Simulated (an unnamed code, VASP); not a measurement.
**Cross-check of CaO between VASP and the unnamed code**

Wanted: the spread between two codes on one cell, functional and k mesh. The cell comes out of the VASP series on this material, whose earlier steps may have relaxed, scaled or displaced it; both programs get it as it stands.

Calculated with the unnamed code; plane waves, with VASP 6.6.1 beside it; relaxation of cell and atoms at LDA.

### Step 1. Starting point

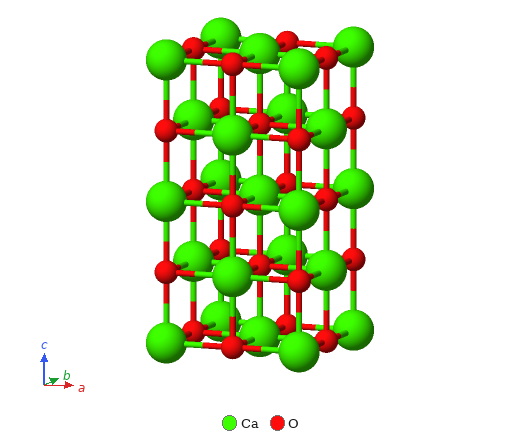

Start, viewed slightly off an axis; calcium green, oxygen red. 1×1×2 cells are drawn. This picture shows the conventional cell, with its axes. Some periodic images of atoms are drawn too.

### Step 2. VASP: relaxation of cell and atoms, LDA

The relaxed volume is the usual yardstick between codes: its relative difference is about their pressure difference at one cell divided by the bulk modulus.

Lines of VASP's logs that name or quote its potential files are left out.

INCAR reads:

```
SYSTEM = CaO
PREC = Accurate
ENCUT = 560
EDIFF = 1E-07
NELM = 100
ISMEAR = 0
SIGMA = 0.03
LREAL = .FALSE.
ALGO = Normal
GGA = CA
NBANDS = 14
LORBIT = 11
LWAVE = .FALSE.
LCHARG = .FALSE.
KPAR = 4
IBRION = 2
NSW = 50
ISIF = 3
EDIFFG = -0.002
```

POSCAR reads:

```
CaO
1.0
    0.0000000000      2.3590415364      2.3590415364
    2.3590415364      0.0000000000      2.3590415364
    2.3590415364      2.3590415364      0.0000000000
Ca O
1 1
Direct
    0.0000000000      0.0000000000      0.0000000000
    0.5000000000      0.5000000000      0.5000000000
```

KPOINTS reads:

```
Automatic mesh
0
Gamma
8 8 8
0 0 0
```

The projector-augmented-wave data sets are Ca_sv and O (LDA family, release 64).

Command:

```
$ mpirun -np 4 vasp_std
```

Numbers of over 12 decimals in the logs are rounded to 6 here.

Output:

```text
[banner, memory and clock lines left out]
running    4 mpi-ranks, on    1 nodes
 distrk:  each k-point on    1 cores,    4 groups
 distr:  one band on    1 cores,    1 groups

 POSCAR found type information on POSCAR CaO
 POSCAR found :  2 types and       2 ions
 LDA part: xc-table for (Slater(with rela. corr.)+CA(PZ))
 , standard interpolation
 POSCAR, INCAR and KPOINTS ok, starting setup
 FFT: planning ... GRIDC
 FFT: planning ... GRID_SOFT
 FFT: planning ... GRID
 WAVECAR not read
 entering main loop
       N       E                     dE             d eps       ncg     rms          rms(c)
DAV:   1     0.134026452622E+03    0.13403E+03   -0.89783E+03   812   0.126E+03
DAV:   2    -0.996418033479E+01   -0.14399E+03   -0.13400E+03  1062   0.317E+02
DAV:   3    -0.157366360411E+02   -0.57725E+01   -0.57307E+01   878   0.672E+01
DAV:   4    -0.159360766576E+02   -0.19944E+00   -0.19923E+00  1244   0.102E+01
DAV:   5    -0.159371511272E+02   -0.10745E-02   -0.10745E-02   896   0.934E-01    0.846E+00
DAV:   6    -0.143521193140E+02    0.15850E+01   -0.54408E+00   876   0.234E+01    0.363E+00
DAV:   7    -0.142558566322E+02    0.96263E-01   -0.51633E-01  1026   0.750E+00    0.176E+00
DAV:   8    -0.142225855444E+02    0.33271E-01   -0.75174E-02   952   0.286E+00    0.288E-01
DAV:   9    -0.142220182933E+02    0.56725E-03   -0.60816E-03  1030   0.565E-01    0.104E-01
DAV:  10    -0.142221696719E+02   -0.15138E-03   -0.34266E-04   954   0.223E-01    0.418E-02
DAV:  11    -0.142221431186E+02    0.26553E-04   -0.49778E-05  1114   0.828E-02    0.631E-03
DAV:  12    -0.142221427578E+02    0.36083E-06   -0.41084E-06   922   0.211E-02    0.311E-03
DAV:  13    -0.142221426624E+02    0.95450E-07   -0.22664E-07   958   0.413E-03
   1 F= -.14222143E+02 E0= -.14222143E+02  d E =-.142221E+02
 curvature:   0.00 expect dE= 0.000E+00 dE for cont linesearch  0.000E+00
 trial: gam= 0.00000 g(F)=  0.203E-59 g(S)=  0.118E-04 ort = 0.000E+00 (trialstep = 0.100E+01)
 search vector abs. value=  0.118E-04
 bond charge predicted
       N       E                     dE             d eps       ncg     rms          rms(c)
DAV:   1    -0.142222446893E+02   -0.10193E-03   -0.23951E-03   920   0.529E-01    0.684E-02
DAV:   2    -0.142221606376E+02    0.84052E-04   -0.26542E-04   980   0.149E-01    0.260E-02
DAV:   3    -0.142221454551E+02    0.15183E-04   -0.33062E-05  1400   0.726E-02    0.100E-02
DAV:   4    -0.142221438689E+02    0.15862E-05   -0.12039E-05  1256   0.281E-02    0.338E-03
DAV:   5    -0.142221438221E+02    0.46821E-07   -0.84228E-08   768   0.314E-03
   2 F= -.14222144E+02 E0= -.14222144E+02  d E =-.115972E-05
 trial-energy change:   -0.000001  1 .order   -0.000004   -0.000012    0.000004
 step:   0.4832(harm=  0.7575)  dis= 0.00000  next Energy=   -14.222145 (dE=-0.253E-05)
 bond charge predicted
       N       E                     dE             d eps       ncg     rms          rms(c)
DAV:   1    -0.142221742290E+02   -0.30360E-04   -0.66076E-04   980   0.273E-01    0.366E-02
DAV:   2    -0.142221507935E+02    0.23436E-04   -0.75830E-05   974   0.796E-02    0.143E-02
DAV:   3    -0.142221462744E+02    0.45192E-05   -0.92212E-06  1384   0.387E-02    0.556E-03
DAV:   4    -0.142221457078E+02    0.56658E-06   -0.34847E-06  1268   0.153E-02    0.168E-03
DAV:   5    -0.142221457195E+02   -0.11687E-07   -0.25901E-08   520   0.177E-03
   3 F= -.14222146E+02 E0= -.14222146E+02  d E =-.305710E-05
 curvature:   0.11 expect dE= 0.733E-08 dE for cont linesearch  0.733E-08
 trial: gam=-0.07073 g(F)=  0.324E-59 g(S)=  0.692E-07 ort = 0.904E-06 (trialstep = 0.897E+00)
 search vector abs. value=  0.506E-09
 reached required accuracy - stopping structural energy minimisation
```

Hardware: 4 MPI ranks of Intel Xeon 6975P-C (Granite Rapids), shared host.

From OUTCAR (step 2):

```text
ion  position               nearest neighbor table
   1  0.000  0.000  0.000-   2 2.36   2 2.36   2 2.36   2 2.36   2 2.36   2 2.36
   2  0.500  0.500  0.500-   1 2.36   1 2.36   1 2.36   1 2.36   1 2.36   1 2.36

  LATTYP: Found a face centered cubic cell.
 ALAT       =     4.7180830728

 Subroutine GETGRP returns: Found 48 space group operations
 (whereof 48 operations were pure point group operations)

The static configuration has the point symmetry O_h .

 Found     29 irreducible k-points:

   k-points           NKPTS =     29   k-points in BZ     NKDIM =     29   number of bands    NBANDS=     14

   dimension x,y,z NGX =    28 NGY =   28 NGZ =   28
   dimension x,y,z NGXF=    56 NGYF=   56 NGZF=   56

   ENCUT  =  560.0 eV  41.16 Ry    6.42 a.u.   6.44  6.44  6.44*2*pi/ulx,y,z

   NELECT =      16.0000    total number of electrons

 k-points in reciprocal lattice and weights: Automatic mesh
   0.00000000  0.00000000  0.00000000       0.002
   0.12500000  0.00000000  0.00000000       0.016
   0.25000000  0.00000000  0.00000000       0.016
   0.37500000  0.00000000  0.00000000       0.016
   0.50000000  0.00000000  0.00000000       0.008
   0.12500000  0.12500000  0.00000000       0.012
   0.25000000  0.12500000  0.00000000       0.047
   0.37500000  0.12500000  0.00000000       0.047
   0.50000000  0.12500000  0.00000000       0.047
[...]
-0.37500000  0.50000000  0.12500000       0.023
  -0.25000000  0.50000000  0.25000000       0.012

 average (electrostatic) potential at core
       1 -43.2343       2 -71.1011

 E-fermi :   2.5673

 k-point     1 :       0.0000    0.0000    0.0000
  band No.  band energies     occupation
    ...
      4     -15.5055      2.00000
      5     -12.9735      2.00000
      6       2.3433      2.00000
      7       2.3433      2.00000
      8       2.3433      2.00000
      9       7.3666      0.00000
     10       8.5763      0.00000
     11       8.5763      0.00000
     12       8.5763      0.00000
     13      10.2389      0.00000
    ...

 k-point     2 :       0.1250    0.0000    0.0000
  band No.  band energies     occupation
    ...
      4     -15.5153      2.00000
      5     -12.6721      2.00000
      6       1.7739      2.00000
      7       2.1037      2.00000
      8       2.1037      2.00000
      9       8.0594      0.00000
     10       8.5417      0.00000
     11       8.8666      0.00000
     12       8.8666      0.00000
     13      10.6507      0.00000
    ...

 k-point     3 :       0.2500    0.0000    0.0000
  band No.  band energies     occupation
    ...
      4     -15.5384      2.00000
      5     -12.1023      2.00000
      6       0.6983      2.00000
      7       1.5965      2.00000
      8       1.5965      2.00000
      9       8.6307      0.00000
     10       9.5431      0.00000
     11       9.6313      0.00000
     12       9.6313      0.00000
     13      11.6351      0.00000
    ...

  Total        0.0009782      0.0009782      0.0009782      0.0000000      0.0000000     -0.0000000
  in kB        0.0596619      0.0596619      0.0596619      0.0000000      0.0000000     -0.0000000
  external PRESSURE =       0.0596619 kB  Pullay stress =       0.0000000 kB

  energy-cutoff  :      560.00
  volume of cell :       26.27
      direct lattice vectors                 reciprocal lattice vectors
     0.000000000  2.359392673  2.359392673    -0.211918942  0.211918942  0.211918942
     2.359392673 -0.000000000  2.359392673     0.211918942 -0.211918942  0.211918942
     2.359392673  2.359392673  0.000000000     0.211918942  0.211918942 -0.211918942

 POSITION                                       TOTAL-FORCE (eV/Angst)
 -----------------------------------------------------------------------------------
      0.00000      0.00000      0.00000        -0.000000     -0.000000      0.000000
      2.35939      2.35939      2.35939         0.000000      0.000000     -0.000000
 -----------------------------------------------------------------------------------
    total drift:                                0.000000      0.000000      0.000000

  FREE ENERGIE OF THE ION-ELECTRON SYSTEM (eV)
  ---------------------------------------------------
  free  energy   TOTEN  =       -14.2221457195 eV

  energy  without entropy=      -14.2221457195  energy(sigma->0) =      -14.22214572

 reached required accuracy - stopping structural energy minimisation

 total charge
# of ion       s       p       d       tot
------------------------------------------
    1        2.046   5.884   0.338   8.268
    2        1.538   3.450   0.000   4.988
--------------------------------------------------
tot          3.583   9.333   0.338  13.255

[... 3 further parts left out ...]
```

CONTCAR:

```
CaO
   1.00000000000000
     0.0000000000000000    2.3593926727210608    2.3593926727210608
     2.3593926727210608   -0.0000000000000000    2.3593926727210608
     2.3593926727210608    2.3593926727210608    0.0000000000000000
  Ca              O
     1     1
Direct
     0.0000000000000000    0.0000000000000000    0.0000000000000000
     0.5000000000000000    0.5000000000000000    0.5000000000000000
```

### Step 3. The unnamed code: relaxation of cell and atoms, LDA

The unnamed code runs on its default PAW (the set named soft_2) files.

The same cell, functional (in two slightly different forms), mesh and smearing now go to the unnamed code, which takes its cutoff from its data sets.

input.yaml reads:

```yaml
crystal:
  lattice:
    - [0.0, 2.3590415364, 2.3590415364]
    - [2.3590415364, 0.0, 2.3590415364]
    - [2.3590415364, 2.3590415364, 0.0]
  atoms:
    - { symbol: Ca, position: [0.0, 0.0, 0.0] }
    - { symbol: O, position: [0.5, 0.5, 0.5] }
hamiltonian:
  xc: lda
  pseudopotentials: { kind: paw }
kpoints:
  mp_grid: { grid: [8, 8, 8] }
scf:
  occupations: { method: gaussian, width: 0.03 }
relax:
  f_tol: 0.01
  max_steps: 60
  cell: { stress_tol: 0.05 }
output:
  forces: true
  stress: true
```

Command:

```
$ dft run input.yaml --threads 4 --pin off --max-ram 9216MiB --backend cpu --events-out ev --progress --plain --runs-dir out
```

Output:

```text
Engine: dft, aarch64-unknown-linux-gnu
Pseudopotentials: kind: paw
Pseudopotential: Ca, paw, valence charge 10, recommended cutoff 420 eV (normal), Ca.paw
Pseudopotential: O, paw, valence charge 6, recommended cutoff 420 eV (normal), O.paw
Functional definition: SPW92
  exchange = slater_x
  correlation = pw_c
Crystal: 2 atoms, lattice volume = 26.256 Å³
Basis set: ecut = 420 eV, 531 PW (Γ)
Bands: 12, of which v1, the nominal top of the filled ones, is band 8 counted from 1 (7 counted from 0)
Symmetry: 48 space group operations
Space group: Fm-3m (ITA 225), of the structure as read, at distance tolerance 3.0e-5 Å
k-points: 29 of 512
Non-local potential: Ca, projectors of the file, l = 0: 3, l = 1: 2, l = 2: 2
Non-local potential: O, projectors of the file, l = 0: 2, l = 1: 2, l = 2: 1
PAW form: soft (Blöchl's): semilocal exchange-correlation on the pseudo side does not see the compensation charge
PAW frozen core: Ca, regenerated for the run's functional, and the local potential with it (the file was generated under x = pbe(κ = 0.804, μ = 0.219515), c = pbe(β = 0.066725))
PAW frozen core: O, regenerated for the run's functional, and the local potential with it (the file was generated under x = pbe(κ = 0.804, μ = 0.219515), c = pbe(β = 0.066725))
PAW one-centre angular grid: Ca, 110 points (default); XC on 64 Gauss nodes
PAW one-centre angular grid: O, 110 points (default); XC on 64 Gauss nodes
Initial density: superposition of atomic densities (neutral atoms: chi_scale 0, normalization atom), corrected by the library's trained network
Initial wavefunctions: pseudopotential atomic-orbital guess
Functional: x = slater, c = lda
SCF iter   1: F=—  HF=-2331.658234 eV  |F-HF|=—  |Δ(HF+E_count)|=         —  Δρ=1.68e-2  dr2=7.20e-2  ethr=1.77e-3  ⟨swp⟩=7.3  Hψ=2428  notcnv=0
preconditioner: auto → none  [insulator: Δε(μ)=3.193 eV  Ē_g=18.008 eV  σ=0.030 eV  W_gap=1.00  n_scr=8 (ndim 8)  ℏωp=27.1 eV  f_vac=0.000  D(μ)=0.00/eV (n_scr^D=0)  ε∞_Penn≈3.3]
SCF iter   2: F=—  HF=-2331.650579 eV  |F-HF|=—  |Δ(HF+E_count)|=   7.65e-3  Δρ=1.49e-2  dr2=4.51e-2  ethr=4.50e-4  ⟨swp⟩=2.0  Hψ=789  notcnv=0
SCF iter   3: F=—  HF=-2331.639414 eV  |F-HF|=—  |Δ(HF+E_count)|=   1.12e-2  Δρ=2.54e-3  dr2=1.03e-3  ethr=2.82e-4  ⟨swp⟩=2.0  Hψ=551  notcnv=0
SCF iter   4: F=—  HF=-2331.639109 eV  |F-HF|=—  |Δ(HF+E_count)|=   3.04e-4  Δρ=5.10e-4  dr2=1.86e-5  ethr=6.43e-6  ⟨swp⟩=3.0  Hψ=672  notcnv=0
SCF iter   5: F=—  HF=-2331.639105 eV  |F-HF|=—  |Δ(HF+E_count)|=   4.61e-6  Δρ=1.26e-4  dr2=3.48e-6  ethr=1.16e-7  ⟨swp⟩=2.9  Hψ=579  notcnv=0
SCF iter   6: F=-2331.639104 eV  HF=-2331.639104 eV  |F-HF|=2.82e-8  |Δ(HF+E_count)|=   9.19e-7  Δρ=1.46e-5  dr2=4.21e-8  ethr=6.25e-10  ⟨swp⟩=3.0  Hψ=1330  notcnv=0
SCF 1 converged in 6 iterations: F = -2331.639104 eV  dr2 = 4.21e-8
  greatest PAW one-centre occupation: 0.996 electrons in one spin orbital (limit 2), on the Ca atom at site 0 (counted from 0), in its partial waves of l = 0
relax step   1: F+E_penalty+E_count = -2331.63910373 eV  Δ(F+E_penalty+E_count) = +0.000e0 eV  max|allowed force component| = 5.601e-29 eV/Å  Δτ_max = 0.0000 Å  P = -0.830 GPa  Ω = 26.256 Å³  (6 SCF iters, dr2 threshold 1.00e-7 eV, accepted)
[...]
relax step   2: F+E_penalty+E_count = -2331.64027023 eV  Δ(F+E_penalty+E_count) = -1.166e-3 eV  max|allowed force component| = 1.026e-29 eV/Å  Δτ_max = 0.0000 Å  P = +0.131 GPa  Ω = 26.068 Å³  energy of the carried Pulay correction = +7.517e-4 eV  (4 SCF iters, dr2 threshold 2.00e-7 eV, accepted)
[...]
relax step   3: F+E_penalty+E_count = -2331.64017814 eV  Δ(F+E_penalty+E_count) = +9.209e-5 eV  max|allowed force component| = 2.183e-29 eV/Å  Δτ_max = 0.0000 Å  P = -0.001 GPa  Ω = 26.094 Å³  energy of the carried Pulay correction = +6.494e-4 eV  (4 SCF iters, dr2 threshold 4.31e-8 eV, accepted)
[...]
relax step   4: F+E_penalty+E_count = -2331.63973981 eV  Δ(F+E_penalty+E_count) = +4.383e-4 eV  max|allowed force component| = 3.471e-29 eV/Å  Δτ_max = 0.0000 Å  P = -0.041 GPa  Ω = 26.094 Å³  stress off target by 4.07e-2 GPa  SCF on the basis re-selected at this cell (its energy is not comparable with the rows above)  (6 SCF iters)
basis re-selected at this cell: Δ(F+E_penalty+E_count) = +4.383e-4 eV, ΔP = -0.039 GPa vs the last step (what re-selecting the basis moved, of the pressure what is left beyond the Pulay correction that the steps carried, after the strain that the cell walked since its last selection, with what the two solves' SCF thresholds leave and, on support functions, any second-order correction that the steps lacked; it is no m [...]
SCF converged after 6 iterations
Free energy (F): -2331.639740 eV
Harris-Foulkes:  -2331.639740 eV  (|F-HF|=2.27e-12)
Internal energy: -2331.639740 eV  (E = F + TS)
E sigma→0 (E₀):  -2331.639740 eV
Fermi energy:    9.717053 eV
--- Per-component energies (eV) ---
  E_band       = -91.676128
  E_kinetic    = 455.914297
  E_local      = -860.283205  (includes V_loc(G=0)·N_el)
  E_nonlocal   = 117.005551
  E_hartree    = 282.512771
  E_xc         = -210.277419
  E_vxc        = -266.602782  (∫ρ·V_xc dr)
  E_paw        = -963.424704  (= ΣΔE_a)
  E_vpaw       = -102.738010  (= ΣTr[D̂ρ^β])
  E_aug_tail   = 0.002488  (compensation charges beyond the density's cutoff)
  E_ewald      = -1153.469604
  E_core_change = 0.380087  (= ΣΔE_core)
  E_smearing   = -0.000000  (= −TS)
  E_closure    = -0.000000  (closes the sum)
  Σ components = -2331.639740   (vs F -2331.639740, Δ=0.00e0)
--- Forces (eV/Å), atoms counted from 1 ---
  atom   1  Ca    -0.00000000     0.00000000     0.00000000
  atom   2  O      0.00000000    -0.00000000     0.00000000
  max |Σ_I F_I| component: 5.68e-29 eV/Å
--- Stress (GPa, compression-positive) ---
       -0.040749      -0.000000      -0.000000
       -0.000000      -0.040749      -0.000000
       -0.000000      -0.000000      -0.040749
  P = ⅓ Tr σ = -0.0407 GPa (-0.407 kbar)
--- Relaxed structure (3 steps of the walk, 3 accepted, 1 SCFs on fresh bases) ---
  F+E_penalty+E_count = -2331.63973981 eV   max|allowed force component| = 3.471e-29 eV/Å   (the final SCF, on the basis selected at the relaxed cell)
  cell:  # Å, volume = 26.0937 Å³
    - [0, 2.354155, 2.354155]
    - [2.354155, 0, 2.354155]
    - [2.354155, 2.354155, 0]
  atoms:
    - { symbol: Ca, position: [0, 0, 0] }
    - { symbol: O, position: [0.500000, 0.500000, 0.500000] }
```

Wall time 1 s (4 threads of Arm Neoverse V1, shared host); peak memory 0.29 GiB.

### Step 4. Side by side

Known differences besides the PAW data sets themselves: the two LDA forms differ slightly; both relaxations stop at a tolerance, which leaves soft axes loose, and VASP keeps its plane-wave basis; the cutoff is 420 eV in the unnamed code and 560 eV in VASP; the unnamed code makes its cores anew for this functional, VASP keeps those of its LDA data sets; the unnamed code adds a Pulay correction to the stress that steers its cell, VASP none. Total energies have different zeros and are not compared.

Both answers:

```
                                         quantity  unnamed  VASP  difference
                                      volume (Å³)   26.09  26.27     -0.66 %
edge a after relaxation, in the typed setting (Å)   3.329  3.337     -0.22 %
```

The walks stopped with -0.04 GPa left in the unnamed code and 0.01 GPa in VASP; each walk ends within a tolerance, so the volume difference is uncertain by about these residues over the bulk modulus, most in soft cells.

### Step 5. Outcome

```
difference in volume (relaxation of cell and atoms, LDA) : -0.66 %
```

In words: The difference in volume is -0.66 % (relaxation of cell and atoms, LDA), within the 1.2 % picked in this series as the mark of a large difference, as far as the stopping tolerances let one tell. Differences of this kind measure data sets and numerical settings, not the functional's error against experiment.

[Lines on the potential files, build, host, timing and source positions are cut from VASP's logs without a mark.]

[Logs are printed without paths, hosts, clocks, repeated set-up lines and the standing remarks that a program may print on its own settings, such as how far it seeks lower states.]

[Hosts, paths, dates, database ids (printed as entryN), source tags and the programs' standing remarks are cut or masked in the printed files.]
